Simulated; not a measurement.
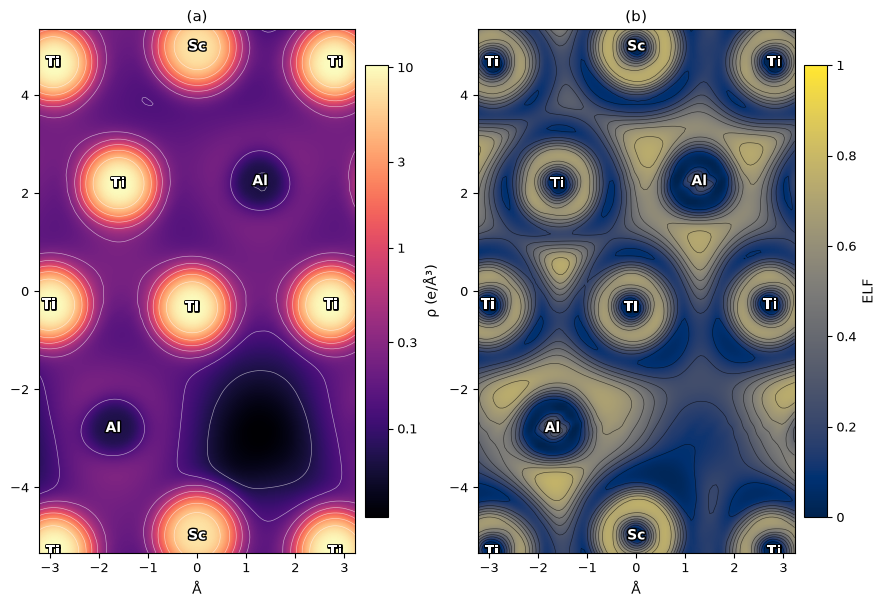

*ScTi10Al4 (cell with a defect). (a) valence electron density; (b) electron localisation function on the (011̄) plane of the calculation cell.*

Computed without spin polarisation.

These are results of DFT PBE, scalar-relativistic, plane waves, PAW, not measurements.

In a PAW calculation such maps are meaningful between the atoms, not at the nuclei.

Describe what can be read from this map.

Atoms in the plane: Sc, Ti and Al.
Sc–Al (2.78 Å): the density is about 0.2 e/Å³ at the midpoint; the ELF peaks at about 0.60 in the valence shell of Al, 1.0 Å from its nucleus, and is about 0.30 at the midpoint.
Ti–Ti (2.80 Å): ρ is about 0.21 e/Å³ halfway; the ELF is about 0.20 at the midpoint: no localised pair shows between them.
Sc–Ti (2.84 Å): the density is about 0.17 e/Å³ at the midpoint; the ELF is about 0.15 at the midpoint (no shared electron pair shows on this line).
Ti–Al (2.84 Å): ρ at the midpoint is about 0.21 e/Å³; the ELF is about 0.45 at the midpoint.
Ti–Ti (2.84 Å): ρ is about 0.2 e/Å³ halfway; the ELF is about 0.25 at the midpoint: no localised pair shows between them.
Between the atoms the lowest density in this plane is 0.03 e/Å³.
The ELF has a maximum of about 0.75 in the space between the atoms, on no atom or two-centre bond.
The features right at Sc and Ti lie inside the PAW spheres, where the map follows smoothed inner orbitals and isn't to be read closely.

Does the calculation make it a metal, or give it a gap?

It is metallic or semimetallic at this level of theory: no gap opens.

The PBE relaxation behind this (15 atoms in its input) needed 2.9 min (wall time) on 4 threads of Arm Neoverse V2, with a peak memory of 1.2 GiB. Launch command: `dft run input.yaml --threads 4 --pin off --max-ram 10240MiB --backend cpu --events-out ev --progress --plain --runs-dir out`. The host was shared with other jobs. The program was a development build.
